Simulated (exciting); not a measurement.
# The Si K edge of SiO₂, electron and core hole interacting

Stishovite (SiO₂) (space group P4₂/mnm, No. 136), with a = 4.177 Å and c = 2.665 Å. The absorbing Si atom has six O at 1.76 to 1.81 Å as nearest neighbours. The all-electron program exciting solved the Bethe–Salpeter equation for the Si K edge on PBEsol bands, with 18 empty bands on 3 × 3 × 5 k-points and a Lorentzian half width of 0.45 eV. The legend names which part of the interaction between the excited electron and the core hole is kept.

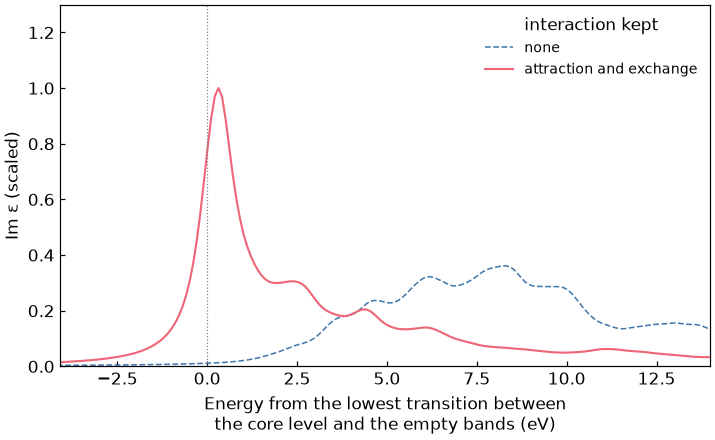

In the range drawn the curve without any interaction is highest at 8.3 eV, the one with the full interaction at 0.3 eV. Of the absorption drawn, the part below 3 eV rises from 6 to 65 %: the attraction between the electron and the hole moves weight down. The first bright line lies within 0.1 eV of the plot's zero. On 45 k-points such energies aren't converged. Leaving out the exchange part of the interaction changes the curve by at most 2 % of its height. With 45 k-points the small features at higher energy aren't all real. The computed onset is no measured edge energy, so only energy differences are shown.

Measured cost of this study's runs, whether or not they are used above (exciting, PBEsol, LAPW, SiO2, 6 atoms), on shared hosts:

| run | k-mesh | empty bands | hardware | runs | wall time |
| --- | --- | --- | --- | --- | --- |
| SCF | 4×4×6 | – | 4 MPI ranks of Intel Xeon Platinum 8259CL at 2.50GHz (Skylake/Cascade Lake) | 2 | 2.1 to 2.3 min each |
| core-level BSE | 3×3×5 | 18 | 4 MPI ranks of Intel Xeon Platinum 8259CL at 2.50GHz (Skylake/Cascade Lake) | 1 | 10 min |
| independent-particle core spectrum, from stored matrix elements | 3×3×5 | 18 | 4 threads of Intel Xeon Platinum 8259CL at 2.50GHz (Skylake/Cascade Lake) | 1 | 1.5 s |
| core-level BSE without exchange, from stored matrix elements | 3×3×5 | 18 | 4 threads of Intel Xeon Platinum 8259CL at 2.50GHz (Skylake/Cascade Lake) | 1 | 6 s |

Each time is that of one step. Some steps read the files of earlier runs, which need not all be listed here.
